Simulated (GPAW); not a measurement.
# Diamond with and without local fields

Diamond (C), cubic, space group Fd3̄m (No. 227); a = 3.567 Å. The response was computed with PBE in GPAW, in the random-phase approximation with local fields, on a mesh of 20 × 20 × 20 k-points, with Lorentzian lines of 0.24 eV full width, widened afterwards by a Gaussian of 0.37 eV to dampen the ripples of the k-mesh.

The dashed curve comes from the same bands and matrix elements, but takes the inner field as uniform.

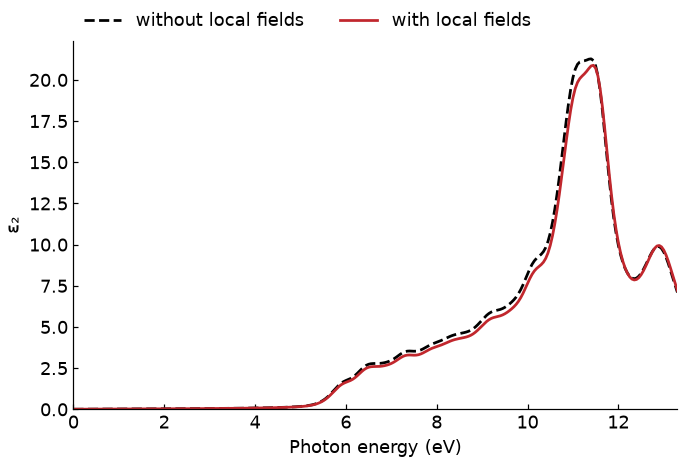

Local fields take the electrons' dielectric constant ε∞ from 5.93 to 5.78, a change of −2.5 %. Over the range shown they shrink the area under ε₂ by 4 %. The tallest peak of ε₂ stays near 11.5 eV while its height goes from 21.3 to 20.9.

Small bumps, above all near the onset, can be left over from the k-mesh. The attraction between electron and hole is left out; it would move strength to lower energies. The smallest gap of all, 4.13 eV on the mesh, is indirect; the weak absorption that sets in there needs phonons and is missing here. PBE as a rule gives too small gaps, so direct absorption probably starts at a higher energy in the real crystal.

Measured cost of this study's runs, whether or not they are used above (GPAW, PBE, C, 2 atoms, cutoff 550 eV), all on 1 thread of Arm Neoverse V1, shared host:

| run | k-mesh | local-field cutoff | wall time |
| --- | --- | --- | --- |
| SCF | 11×11×11 | – | 4.2 s |
| states at fixed density | 20×20×20 | – | 25 s |
| dielectric function | 20×20×20 | 70 eV | 4.5 s |

Each time is that of one step. Some steps read the files of earlier runs, which need not all be listed here.
